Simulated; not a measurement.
# CH3AlClGa: one molecule under many settings

Aim: run CH3AlClGa under a spread of inputs, and see what each costs and gives.

The runs use an electronic-structure code, Gaussian basis; the settings change from run to run.

## (1) The geometry

The structure was relaxed beforehand with PBE0-D4/def2-TZVP.

SMILES `[Cl][Al]1[CH2][GaH]1`, 7 atoms, charge 0, spin multiplicity 1.

Atoms are counted from 1 here; the program's logs count them from 0.

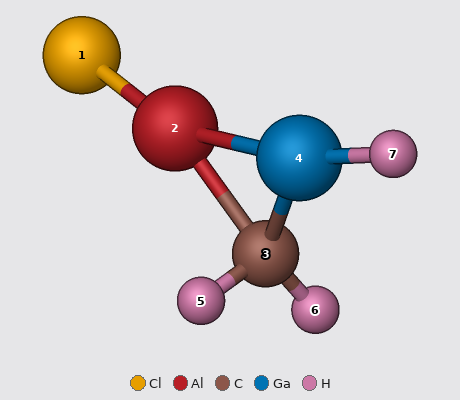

The structure; chlorine amber, aluminium red, carbon brown, gallium blue, hydrogen pink; atoms are numbered from 1 in the order of the file.

## (2) wPBEh/aug-cc-pVDZ

Set apart from the defaults: multiplicity 3, a point charge of 2.00 e beside it, the search for lower states set to off.

The input, in.yaml:

```yaml
crystal:
  periodic: [false, false, false]
  atoms:
    - {symbol: Cl, position_ang: [-2.621935, -1.901794, 0.922054]}
    - {symbol: Al, position_ang: [-1.195352, -0.530193, 0.216686]}
    - {symbol: C, position_ang: [0.665680, -0.115879, 0.492293]}
    - {symbol: Ga, position_ang: [0.151514, 0.855395, -1.217612]}
    - {symbol: H, position_ang: [0.438712, 0.750158, 1.164190]}
    - {symbol: H, position_ang: [1.602774, -0.569429, 0.815031]}
    - {symbol: H, position_ang: [0.958595, 1.511741, -2.392653]}
basis:
  gaussian: {orbitals: aug-cc-pVDZ, point_charges: [{charge: 2.00, position_ang: [6.549, 0.361, -0.224]}]}
magnetization: {spin_polarized: true, initial_magnetization: 2}
hamiltonian: {xc: {name: wPBEh}}
scf: {lower_state_search: off}
output: {forces: true}
```

Started as:

```console
> dft run in.yaml --threads 2 --pin off --events-out ev --progress --plain --max-ram 4352MiB
```

The program printed, shortened:

```text
Functional definition: wPBEh
  name "wPBEh"
  cite "Heyd, Scuseria & Ernzerhof, J. Chem. Phys. 118, 8207 (2003) doi:10.1063/1.1564060"
  cite "Krukau, Vydrov, Izmaylov & Scuseria, J. Chem. Phys. 125, 224106 (2006) doi:10.1063/1.2404663"
  cite "Heyd & Scuseria, J. Chem. Phys. 120, 7274 (2004) doi:10.1063/1.1668634"
  cite "Ernzerhof & Perdew, J. Chem. Phys. 109, 3313 (1998) doi:10.1063/1.476928"
  cite "Perdew, Burke & Ernzerhof, Phys. Rev. Lett. 77, 3865 (1996) doi:10.1103/PhysRevLett.77.3865"
  parent pbe
[...]
1438 factors; integrals over basis functions are off by at most 7.9e-4 eV
200 factors; integrals over basis functions are off by at most 8.8e-7 eV
[...]
mean field -72567.40259807 eV, -2666.8028575269 hartree, gradient 6.5e-6 eV, S^2 2.003264; 0 other end points of the search recorded, 0 dependent functions left out
[...]
reference -72567.40266941 eV, -2666.8028601485 hartree; 36, 34 occupied and 104, 106 virtual orbitals, 1438 factors
Total energy: -72567.40266941 eV, -2666.8028601485 hartree
Atom 0 at    -2.621935    -1.901794     0.922054 Å, force     0.115279     0.461985    -0.386290 eV/Å
Atom 1 at    -1.195352    -0.530193     0.216686 Å, force    -0.620723    -1.982631     1.537109 eV/Å
Atom 2 at     0.665680    -0.115879     0.492293 Å, force    -1.380779     0.940255     0.320508 eV/Å
Atom 3 at     0.151514     0.855395    -1.217612 Å, force     2.348712     0.564718    -0.696160 eV/Å
Atom 4 at     0.438712     0.750158     1.164190 Å, force     0.337472    -0.032818    -0.074646 eV/Å
Atom 5 at     1.602774    -0.569429     0.815031 Å, force     0.677847     0.154064    -0.826014 eV/Å
Atom 6 at     0.958595     1.511741    -2.392653 Å, force    -0.421426     0.050726     0.022533 eV/Å
Dipole moment:    -3.418721     0.187973    -0.195143 e Å
Checks for a lower state left out: stability, starts, cluster_reference, orbital_swaps, neighbouring_geometries, increment
```

Wall time 6.5 s (2 threads of Intel Xeon 6975P-C, shared host); peak memory 0.57 GiB.

Largest force 2.584 eV/Å, dipole 16.47 D, ⟨S²⟩ 2.003.

## (3) B2PLYP/def2-SVP

Set apart from the defaults: charge -1, multiplicity 2, density fitting with cc-pVTZ-jkfit.

in.yaml: that of step 2 with these lines changed.

```diff
@@ -11,6 +11,5 @@
 basis:
-  gaussian: {orbitals: aug-cc-pVDZ, point_charges: [{charge: 2.00, position_ang: [6.549, 0.361, -0.224]}]}
-magnetization: {spin_polarized: true, initial_magnetization: 2}
-hamiltonian: {xc: {name: wPBEh}}
-scf: {lower_state_search: off}
-output: {forces: true}
+  gaussian: {orbitals: def2-SVP, fitting: {mean_field: cc-pVTZ-jkfit}}
+total_charge: -1
+magnetization: {spin_polarized: true, initial_magnetization: 1}
+hamiltonian: {xc: {name: B2PLYP}}
```

Launched as before.

The program printed, shortened:

```text
Functional definition: B2PLYP
  name "B2PLYP"
  cite "Grimme, J. Chem. Phys. 124, 034108 (2006) doi:10.1063/1.2148954"
  cite "Becke, Phys. Rev. A 38, 3098 (1988) doi:10.1103/PhysRevA.38.3098"
  cite "Lee, Yang & Parr, Phys. Rev. B 37, 785 (1988) doi:10.1103/PhysRevB.37.785"
[...]
618 factors; integrals over basis functions are off by at most 1.4e-1 eV
[...]
mean field -72546.85022734 eV, -2666.0475718337 hartree, gradient 8.7e-6 eV, S^2 0.759309; 4 other end points of the search recorded, 0 dependent functions left out
20 core orbitals not correlated: weight in the atoms' cores, before any rotation towards them, 1.000 or more for the frozen orbitals, at most 0.000 for the correlated occupied ones
reference -72546.85038617 eV, -2666.0475776705 hartree; 16, 15 occupied and 61, 62 virtual orbitals, 618 factors
second order -18.78819244 eV of doubles, -0.00000000 eV of singles
Total energy: -72551.92319813 eV, -2666.2340000715 hartree
```

It took 3.5 s on 2 threads of Intel Xeon 6975P-C, shared host; peak memory 0.26 GiB.

⟨S²⟩ 0.759.

## (4) PBEsol/ANO-RCC-VTZP

Set apart from the defaults: the search for lower states set to light.

in.yaml: that of step 3 with these lines changed.

```diff
@@ -11,5 +11,5 @@
 basis:
-  gaussian: {orbitals: def2-SVP, fitting: {mean_field: cc-pVTZ-jkfit}}
-total_charge: -1
-magnetization: {spin_polarized: true, initial_magnetization: 1}
-hamiltonian: {xc: {name: B2PLYP}}
+  gaussian: {orbitals: ANO-RCC-VTZP}
+hamiltonian: {xc: {name: PBEsol}}
+scf: {lower_state_search: light}
+output: {forces: true}
```

Launched as before.

The program printed, shortened:

```text
Functional definition: PBEsol
  name "PBEsol"
  cite "Perdew et al., Phys. Rev. Lett. 100, 136406 (2008) doi:10.1103/PhysRevLett.100.136406"
  cite "Perdew, Burke & Ernzerhof, Phys. Rev. Lett. 77, 3865 (1996) doi:10.1103/PhysRevLett.77.3865"
  parent pbesol
[...]
1512 factors; their error is unknown
[...]
mean field -73059.01697396 eV, -2684.8693526125 hartree, gradient 2.6e-5 eV, S^2 0.000000; 0 other end points of the search recorded, 0 dependent functions left out
[...]
reference -73059.01704619 eV, -2684.8693552671 hartree; 35, 35 occupied and 148, 148 virtual orbitals, 1512 factors
Total energy: -73059.01704619 eV, -2684.8693552671 hartree
Relativity: scalar
Atom 0 at    -2.621935    -1.901794     0.922054 Å, force    -0.106464    -0.115717     0.047951 eV/Å
Atom 1 at    -1.195352    -0.530193     0.216686 Å, force     0.003872     0.136561    -0.086583 eV/Å
Atom 2 at     0.665680    -0.115879     0.492293 Å, force    -0.085089    -0.069432    -0.271699 eV/Å
Atom 3 at     0.151514     0.855395    -1.217612 Å, force    -0.013752     0.033929     0.004803 eV/Å
Atom 4 at     0.438712     0.750158     1.164190 Å, force    -0.079482     0.197806     0.139215 eV/Å
Atom 5 at     1.602774    -0.569429     0.815031 Å, force     0.300977    -0.113508     0.093393 eV/Å
Atom 6 at     0.958595     1.511741    -2.392653 Å, force    -0.020061    -0.069640     0.072920 eV/Å
Dipole moment:     0.260555     0.203107    -0.056477 e Å
```

Run time: 4.2 s. Hardware: 2 threads of Intel Xeon 6975P-C, shared host; peak memory 0.35 GiB.

Largest force 0.335 eV/Å, dipole 1.61 D.

## (5) B2GP-PLYP/6-31G*

This run has charge -1, multiplicity 2, a point charge of 2.00 e beside it.

in.yaml: that of step 4 with these lines changed.

```diff
@@ -11,5 +11,6 @@
 basis:
-  gaussian: {orbitals: ANO-RCC-VTZP}
-hamiltonian: {xc: {name: PBEsol}}
-scf: {lower_state_search: light}
+  gaussian: {orbitals: "6-31G*", point_charges: [{charge: 2.00, position_ang: [4.556, 0.820, -0.505]}]}
+total_charge: -1
+magnetization: {spin_polarized: true, initial_magnetization: 1}
+hamiltonian: {xc: {name: B2GP-PLYP}}
 output: {forces: true}
```

Launched as before.

The program printed, shortened:

```text
Functional definition: B2GP-PLYP
  name "B2GP-PLYP"
  cite "Karton, Tarnopolsky, Lamère, Schatz & Martin, J. Phys. Chem. A 112, 12868 (2008) doi:10.1021/jp801805p"
  cite "Becke, Phys. Rev. A 38, 3098 (1988) doi:10.1103/PhysRevA.38.3098"
  cite "Lee, Yang & Parr, Phys. Rev. B 37, 785 (1988) doi:10.1103/PhysRevB.37.785"
[...]
878 factors; integrals over basis functions are off by at most 7.3e-4 eV
[...]
mean field -72550.78056595 eV, -2666.1920091133 hartree, gradient 4.5e-6 eV, S^2 0.758167; 6 other end points of the search recorded, 0 dependent functions left out
20 core orbitals not correlated: weight in the atoms' cores, before any rotation towards them, 1.000 or more for the frozen orbitals, at most 0.000 for the correlated occupied ones
reference -72550.78069515 eV, -2666.1920138612 hartree; 16, 15 occupied and 58, 59 virtual orbitals, 878 factors
second order -17.93102685 eV of doubles, -0.00000000 eV of singles
[...]
Total energy: -72557.23586481 eV, -2666.4292369709 hartree
Atom 0 at    -2.621935    -1.901794     0.922054 Å, force    -0.115633    -0.230958     0.022475 eV/Å
Atom 1 at    -1.195352    -0.530193     0.216686 Å, force    -0.627405     0.121869    -0.047538 eV/Å
Atom 2 at     0.665680    -0.115879     0.492293 Å, force     0.385572     0.088488     0.201480 eV/Å
Atom 3 at     0.151514     0.855395    -1.217612 Å, force     3.093381     0.146766     0.414900 eV/Å
Atom 4 at     0.438712     0.750158     1.164190 Å, force     0.154142    -0.000354    -0.161985 eV/Å
Atom 5 at     1.602774    -0.569429     0.815031 Å, force     0.224793    -0.200247     0.183091 eV/Å
Atom 6 at     0.958595     1.511741    -2.392653 Å, force    -0.029177    -0.002266    -0.151326 eV/Å
Dipole moment:    -2.225778    -0.854345     0.523291 e Å
```

It took 9.5 s on 2 threads of Intel Xeon 6975P-C, shared host; peak memory 0.33 GiB.

Largest force 3.125 eV/Å, ⟨S²⟩ 0.758.

## (6) r2SCAN/x2c-TZVPPall

Options: charge +1, multiplicity 2, restricted open-shell orbitals, a point charge of 1.00 e beside it, D4 dispersion.

in.yaml: that of step 5 with these lines changed.

```diff
@@ -11,6 +11,6 @@
 basis:
-  gaussian: {orbitals: "6-31G*", point_charges: [{charge: 2.00, position_ang: [4.556, 0.820, -0.505]}]}
-total_charge: -1
-magnetization: {spin_polarized: true, initial_magnetization: 1}
-hamiltonian: {xc: {name: B2GP-PLYP}}
+  gaussian: {orbitals: x2c-TZVPPall, point_charges: [{charge: 1.00, position_ang: [5.076, -0.756, -0.495]}]}
+total_charge: 1
+magnetization: {spin_polarized: false, initial_magnetization: 1}
+hamiltonian: {xc: {name: r2SCAN}, dispersion: d4}
 output: {forces: true}
```

Same command.

The program printed, shortened:

```text
Functional definition: r2SCAN
  name "r2SCAN"
  cite "Furness, Kaplan, Ning, Perdew & Sun, J. Phys. Chem. Lett. 11, 8208 (2020) doi:10.1021/acs.jpclett.0c02405"
  cite "Furness, Kaplan, Ning, Perdew & Sun, J. Phys. Chem. Lett. 11, 9248 (2020) doi:10.1021/acs.jpclett.0c03077"
  parent r2scan
[...]
1283 factors; their error is unknown
[...]
mean field -73140.28262739 eV, -2687.8558102922 hartree, gradient 2.2e-5 eV, S^2 0.750000; 3 other end points of the search recorded, 0 dependent functions left out
[...]
reference -73140.28264353 eV, -2687.8558108856 hartree; 35, 34 occupied and 170, 171 virtual orbitals, 1283 factors
Total energy: -73140.31572476 eV, -2687.8570265984 hartree
Relativity: scalar
Atom 0 at    -2.621935    -1.901794     0.922054 Å, force     0.691012     1.013590    -0.628300 eV/Å
Atom 1 at    -1.195352    -0.530193     0.216686 Å, force    -1.137419    -2.466108     2.048682 eV/Å
Atom 2 at     0.665680    -0.115879     0.492293 Å, force    -1.410159     1.149361    -0.241477 eV/Å
Atom 3 at     0.151514     0.855395    -1.217612 Å, force     2.239586     0.849210    -0.841035 eV/Å
Atom 4 at     0.438712     0.750158     1.164190 Å, force     0.086119    -0.112827    -0.051083 eV/Å
Atom 5 at     1.602774    -0.569429     0.815031 Å, force    -0.196362    -0.245844    -0.456372 eV/Å
Atom 6 at     0.958595     1.511741    -2.392653 Å, force    -0.649546    -0.118587     0.179688 eV/Å
Dipole moment:    -0.032632     0.478711    -0.163956 e Å
```

Wall time 13 s (2 threads of Intel Xeon 6975P-C, shared host); peak memory 0.48 GiB.

Largest force 3.402 eV/Å.

## (7) B97/def2-SVPD

Set apart from the defaults: a grid of angular degree 11, a point charge of 2.00 e beside it.

in.yaml: that of step 6 with these lines changed.

```diff
@@ -11,6 +11,4 @@
 basis:
-  gaussian: {orbitals: x2c-TZVPPall, point_charges: [{charge: 1.00, position_ang: [5.076, -0.756, -0.495]}]}
-total_charge: 1
-magnetization: {spin_polarized: false, initial_magnetization: 1}
-hamiltonian: {xc: {name: r2SCAN}, dispersion: d4}
+  gaussian: {orbitals: def2-SVPD, final_grid: {core_spheres: 5, valence_spheres: 4, degree: 11}, point_charges: [{charge: 2.00, position_ang: [4.138, 0.398, -0.592]}]}
+hamiltonian: {xc: {name: B97}}
 output: {forces: true}
```

The command is unchanged.

The program printed, shortened:

```text
Functional definition: B97
  name "B97"
  cite "Becke, J. Chem. Phys. 107, 8554 (1997) doi:10.1063/1.475007"
[...]
      + integral(e_c_pw_opposite_spin*poly(b97_u_opposite, cos0, cos1, cos2))
1259 factors; integrals over basis functions are off by at most 1.1e-3 eV
[...]
mean field -72567.36949122 eV, -2666.8016408726 hartree, gradient 2.2e-5 eV, S^2 0.000000; 1 other end points of the search recorded, 0 dependent functions left out
[...]
reference -72567.36952932 eV, -2666.8016422729 hartree; 35, 35 occupied and 98, 98 virtual orbitals, 1259 factors
Total energy: -72567.36952932 eV, -2666.8016422729 hartree
Atom 0 at    -2.621935    -1.901794     0.922054 Å, force     0.392316     0.634732    -0.261808 eV/Å
Atom 1 at    -1.195352    -0.530193     0.216686 Å, force    -0.703858    -1.195870     0.510550 eV/Å
Atom 2 at     0.665680    -0.115879     0.492293 Å, force    -0.298008    -0.910754     0.816733 eV/Å
Atom 3 at     0.151514     0.855395    -1.217612 Å, force     3.533648     0.363154    -0.609710 eV/Å
Atom 4 at     0.438712     0.750158     1.164190 Å, force     0.486190     0.150080     0.270630 eV/Å
Atom 5 at     1.602774    -0.569429     0.815031 Å, force     0.194202     0.616179    -0.336789 eV/Å
Atom 6 at     0.958595     1.511741    -2.392653 Å, force     0.281754    -0.041829     0.120613 eV/Å
Dipole moment:    -3.059482    -0.305583     0.465019 e Å
```

It took 4.2 s on 2 threads of Intel Xeon 6975P-C, shared host; peak memory 0.34 GiB.

Largest force 3.604 eV/Å, dipole 14.94 D.

## (8) r2SCAN0/cc-pVTZ-DK

Set apart from the defaults: density fitting with def2-universal-jkfit, D3(BJ) dispersion, high accuracy.

in.yaml: that of step 7 with these lines changed.

```diff
@@ -11,4 +11,5 @@
 basis:
-  gaussian: {orbitals: def2-SVPD, final_grid: {core_spheres: 5, valence_spheres: 4, degree: 11}, point_charges: [{charge: 2.00, position_ang: [4.138, 0.398, -0.592]}]}
-hamiltonian: {xc: {name: B97}}
+  gaussian: {orbitals: cc-pVTZ-DK, fitting: {mean_field: def2-universal-jkfit}}
+hamiltonian: {xc: {name: r2SCAN0}, dispersion: d3bj}
+accuracy: high
 output: {forces: true}
```

The command is unchanged.

The program printed, shortened:

```text
Warning: the engine holds no damping parameters fitted to this dispersion correction and functional, so the run takes those fitted to r2scan0 beside the three-body term, which d3bj leaves out (hamiltonian.dispersion, under Limitations)
Functional definition: r2SCAN0
  name "r2SCAN0"
  cite "Bursch, Neugebauer, Ehlert & Grimme, J. Chem. Phys. 156, 134105 (2022) doi:10.1063/5.0086040"
  cite "Furness, Kaplan, Ning, Perdew & Sun, J. Phys. Chem. Lett. 11, 8208 (2020) doi:10.1021/acs.jpclett.0c02405"
  cite "Furness, Kaplan, Ning, Perdew & Sun, J. Phys. Chem. Lett. 11, 9248 (2020) doi:10.1021/acs.jpclett.0c03077"
  parent r2scan
[...]
651 factors; integrals over basis functions are off by at most 1.1e0 eV
[...]
mean field -73149.40357743 eV, -2688.1909990239 hartree, gradient 3.2e-8 eV, S^2 0.000000; 0 other end points of the search recorded, 0 dependent functions left out
[...]
reference -73149.40357817 eV, -2688.1909990511 hartree; 35, 35 occupied and 148, 148 virtual orbitals, 651 factors
Total energy: -73149.45535791 eV, -2688.1929019214 hartree
Relativity: scalar
Atom 0 at    -2.621935    -1.901794     0.922054 Å, force     0.005002     0.014966    -0.009550 eV/Å
Atom 1 at    -1.195352    -0.530193     0.216686 Å, force     0.119381     0.073116    -0.069005 eV/Å
Atom 2 at     0.665680    -0.115879     0.492293 Å, force     0.046454     0.081006    -0.003763 eV/Å
Atom 3 at     0.151514     0.855395    -1.217612 Å, force     0.070596    -0.031619    -0.007451 eV/Å
Atom 4 at     0.438712     0.750158     1.164190 Å, force     0.043072    -0.102230    -0.097938 eV/Å
Atom 5 at     1.602774    -0.569429     0.815031 Å, force    -0.151230     0.085816    -0.042999 eV/Å
Atom 6 at     0.958595     1.511741    -2.392653 Å, force    -0.133275    -0.121056     0.230707 eV/Å
Dipole moment:     0.241354     0.209613    -0.059581 e Å
```

Wall time 9 s (2 threads of Intel Xeon 6975P-C, shared host); peak memory 0.46 GiB.

Largest force 0.293 eV/Å, dipole 1.56 D.

## (9) wB97X-V/STO-3G

Set apart from the defaults: density fitting with def2-universal-jkfit, a grid of angular degree 23, relativity set to none.

in.yaml: that of step 8 with these lines changed.

```diff
@@ -11,5 +11,3 @@
 basis:
-  gaussian: {orbitals: cc-pVTZ-DK, fitting: {mean_field: def2-universal-jkfit}}
-hamiltonian: {xc: {name: r2SCAN0}, dispersion: d3bj}
-accuracy: high
-output: {forces: true}
+  gaussian: {orbitals: STO-3G, fitting: {mean_field: def2-universal-jkfit}, final_grid: {core_spheres: 8, valence_spheres: 7, degree: 23}}
+hamiltonian: {xc: {name: wB97X-V}, pseudopotentials: {relativity: none}}
```

Same command.

The program printed, shortened:

```text
Functional definition: wB97X-V
  name "wB97X-V"
  cite "Mardirossian & Head-Gordon, Phys. Chem. Chem. Phys. 16, 9904 (2014) doi:10.1039/C3CP54374A"
  cite "Becke, J. Chem. Phys. 107, 8554 (1997) doi:10.1063/1.475007"
  cite "Vydrov & Van Voorhis, J. Chem. Phys. 133, 244103 (2010) doi:10.1063/1.3521275"
[...]
      + integral(e_c_pw_opposite_spin*poly(b97_u_opposite, cos0, cos1)) + vv10(b, c)
651 factors; integrals over basis functions are off by at most 1.6e-2 eV
651 factors; integrals over basis functions are off by at most 3.1e-7 eV
[...]
mean field -71733.05092348 eV, -2636.1409990295 hartree, gradient 8.0e-6 eV, S^2 0.000000; 6 other end points of the search recorded, 0 dependent functions left out
reference -71733.05092242 eV, -2636.1409989907 hartree; 35, 35 occupied and 9, 9 virtual orbitals, 651 factors
Total energy: -71733.05092242 eV, -2636.1409989907 hartree
```

It took 4.5 s on 2 threads of Intel Xeon 6975P-C, shared host.

## (10) BCCD(T)/def2-SVP

This run has density fitting with cc-pVTZ-jkfit, high accuracy.

in.yaml: that of step 9 with these lines changed.

```diff
@@ -11,3 +11,5 @@
 basis:
-  gaussian: {orbitals: STO-3G, fitting: {mean_field: def2-universal-jkfit}, final_grid: {core_spheres: 8, valence_spheres: 7, degree: 23}}
-hamiltonian: {xc: {name: wB97X-V}, pseudopotentials: {relativity: none}}
+  gaussian: {orbitals: def2-SVP, fitting: {mean_field: cc-pVTZ-jkfit}}
+hamiltonian: {xc: {name: HF}}
+correlation: {method: bccd_t}
+accuracy: high
```

Same command.

The program printed, shortened:

```text
Functional definition: HF
  name "HF"
  cite "Fock, Z. Phys. 61, 126 (1930) doi:10.1007/BF01340294"
  parent pbe
[...]
618 factors; integrals over basis functions are off by at most 1.4e-1 eV
[...]
mean field -72485.36013111 eV, -2663.7878524765 hartree, gradient 2.4e-8 eV, S^2 0.000000; 0 other end points of the search recorded, 0 dependent functions left out
20 core orbitals not correlated: weight in the atoms' cores, before any rotation towards them, 1.000 or more for the frozen orbitals, at most 0.000 for the correlated occupied ones
reference -72485.36013111 eV, -2663.7878524765 hartree; 15, 15 occupied and 62, 62 virtual orbitals, 618 factors
second order -14.67936937 eV of doubles, -0.00000000 eV of singles
cycle   1  -14.76602114 eV  change   -8.7e-2 eV  update   1.1e-1
[...]
cycle  25  -15.33181845 eV  change   -1.6e-9 eV  update   3.2e-9
perturbative correction -0.60764025 eV, -0.0223303673 hartree
Total energy: -72501.29958980 eV, -2664.3736167794 hartree
```

Wall time 5.5 s (2 threads of Intel Xeon 6975P-C, shared host); peak memory 0.46 GiB.

## (11) All runs side by side

```csv
level,charge,multiplicity,geometry,functions,energy (eV),time
wPBEh/aug-cc-pVDZ,0,3,"relaxed, point charge",140,-72567.403,6.5 s
B2PLYP/def2-SVP,-1,2,relaxed,97,-72551.923,3.5 s
PBEsol/ANO-RCC-VTZP,0,1,relaxed,183,-73059.017,4.2 s
B2GP-PLYP/6-31G*,-1,2,"relaxed, point charge",94,-72557.236,9.5 s
r2SCAN/x2c-TZVPPall,1,2,"relaxed, point charge",205,-73140.316,13 s
B97/def2-SVPD,0,1,"relaxed, point charge",133,-72567.370,4.2 s
r2SCAN0/cc-pVTZ-DK,0,1,relaxed,183,-73149.455,9 s
wB97X-V/STO-3G,0,1,relaxed,44,-71733.051,4.5 s
BCCD(T)/def2-SVP,0,1,relaxed,97,-72501.300,5.5 s
```

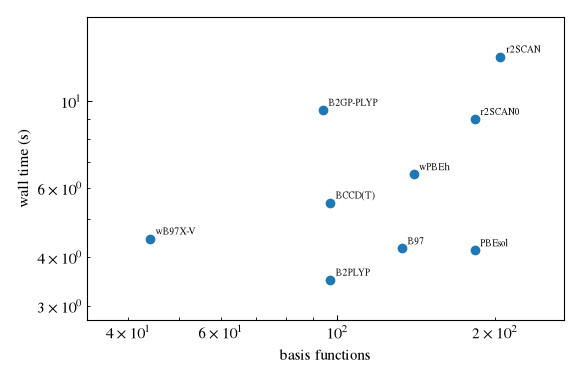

Wall time against the number of basis functions (shared host).

## (12) Summary of results

| quantity | value |
| --- | --- |
| runs | 9 |
| quickest | B2PLYP/def2-SVP, 3.5 s |
| slowest | r2SCAN/x2c-TZVPPall, 13 s |
| spread of total energies, same state and geometry | 1416.4 eV |
| dipole, same state and geometry | 1.56 to 1.61 D |

r2SCAN/x2c-TZVPPall took 4 times as long as B2PLYP/def2-SVP. The totals spread over 1416 eV; they can't be compared across methods or bases. At the PBE0-D4/def2-TZVP geometry and in the same state, other levels leave forces up to 0.33 eV/Å (PBEsol/ANO-RCC-VTZP). The dipole changes by 3 % between the lowest and highest value.
